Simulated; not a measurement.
# How the atoms sit in HgS

HgS in the monoclinic space group C2/c; a = 7.126 Å, b = 4.181 Å, c = 7.202 Å and β = 116.7°. This is the relaxed structure, by PBEsol.

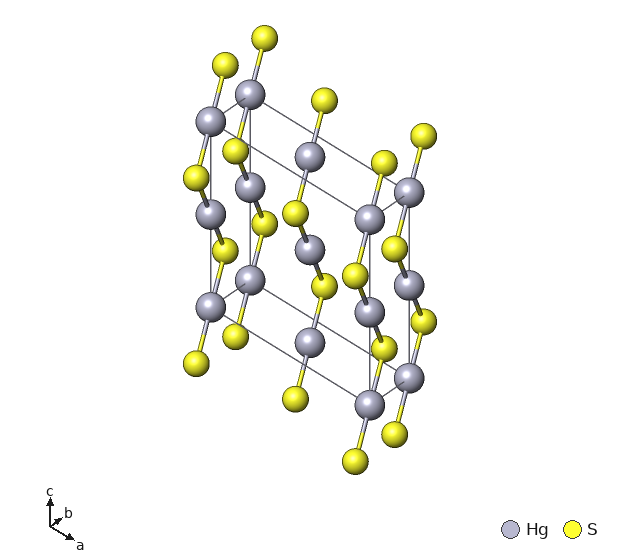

Thin lines mark the conventional cell. Atoms beyond the cell are drawn where they complete the neighbours of those inside.

Around each Hg lie two S, in a straight line, 2.37 Å away. Each S is bound to two Hg. The bonds drawn link the atoms into chains.

The conventional cell holds 4 formula units in 191.8 Å³, which makes a density of 8.06 g/cm³. The run says nothing on whether this crystal structure is the stable one.

Run time: 9.9 s on 4 threads of Arm Neoverse V1, shared host (cell relaxation, PBEsol, HgS, 4 atoms, k-mesh 8×8×4, cutoff 420 eV).
